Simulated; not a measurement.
# Phonon dispersion of InAs

InAs (space group F4̄3m, No. 216), with a = 6.087 Å. The plot shows phonons computed with PBEsol by linear response on a 4 × 4 × 4 mesh of wavevectors (a plane-wave cutoff of 420 eV and 12 × 12 × 12 k-points), at the computed lattice constants. Acoustic and optical branches have colours of their own. The density of states is smoothed a little.

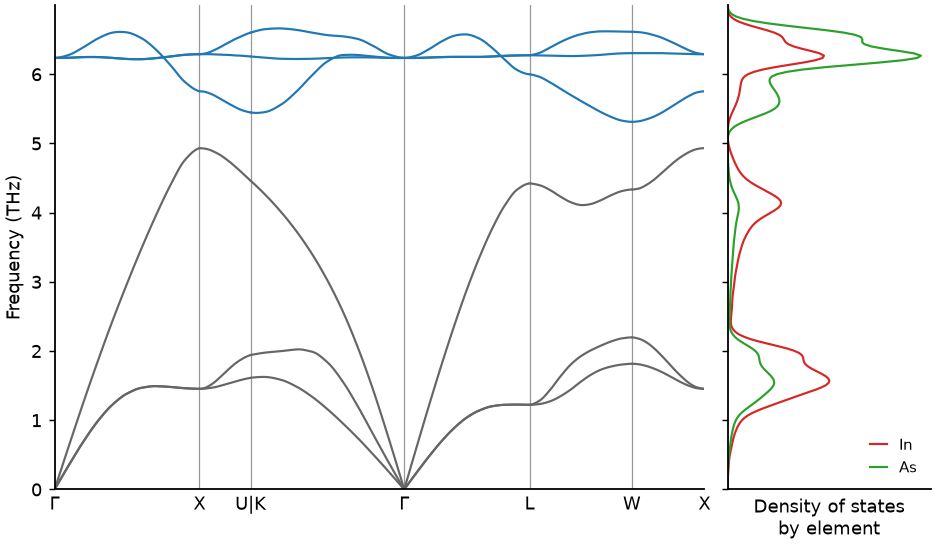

**How many atoms does the primitive cell hold, judging by the number of branches?** Two: there are 6 branches, three for each atom.

**Which of the acoustic branches coincide along a line from Γ?** Along Γ–X, for example, the two lowest branches coincide: they are the transverse acoustic pair, which reaches 1.45 THz at X.

**What is the widest gap in the spectrum on these lines?** It runs from 4.93 to 5.31 THz, with three branches below it.

**What is the highest frequency on the path, in THz and in meV?** 6.66 THz, which is 27.5 meV.

Run time: 3.5 min on 8 threads of Arm Neoverse V1, shared host (DFPT phonons, PBEsol, InAs, 2 atoms, k-mesh 12×12×12, cutoff 420 eV, q-mesh 4×4×4).
